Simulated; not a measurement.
# The band structure of BaGaSnH

BaGaSnH in the trigonal space group P3m1; a = 4.530 Å and c = 5.215 Å. The bands below were taken from a PBEsol calculation by the program (a plane-wave cutoff of 420 eV and 9 × 9 × 8 k-points). Dots are the computed points. Zero is the top of the valence band.

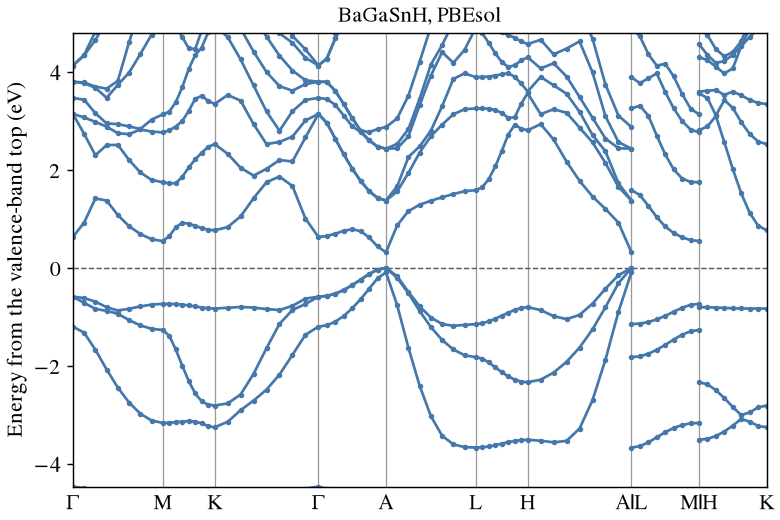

Both band edges lie at A on this path. The smallest gap on the path, 0.32 eV, is a vertical one to within 0.01 eV. The uppermost set of filled bands, three in number, spans 3.7 eV on these lines. No spin–orbit coupling is included, which for Sn changes the bands noticeably.

| point | highest filled (eV) | lowest empty (eV) | difference (eV) |
| --- | --- | --- | --- |
| Γ | −0.59 | 0.63 | 1.22 |
| M | −0.73 | 0.55 | 1.28 |
| K | −0.83 | 0.77 | 1.60 |
| A | 0.00 | 0.32 | 0.32 |
| L | −1.15 | 1.59 | 2.74 |
| H | −0.80 | 2.81 | 3.61 |

Run times and hardware (PBEsol, BaGaSnH, 4 atoms, k-mesh 9×9×8, cutoff 420 eV), all on 2 threads of AMD EPYC 9R45 (Zen 5), shared host:

| run | dense mesh | wall time |
| --- | --- | --- |
| cell relaxation | – | 16 s |
| SCF, dense-mesh levels and bands, from a saved state | 18×18×12 | 16 s |
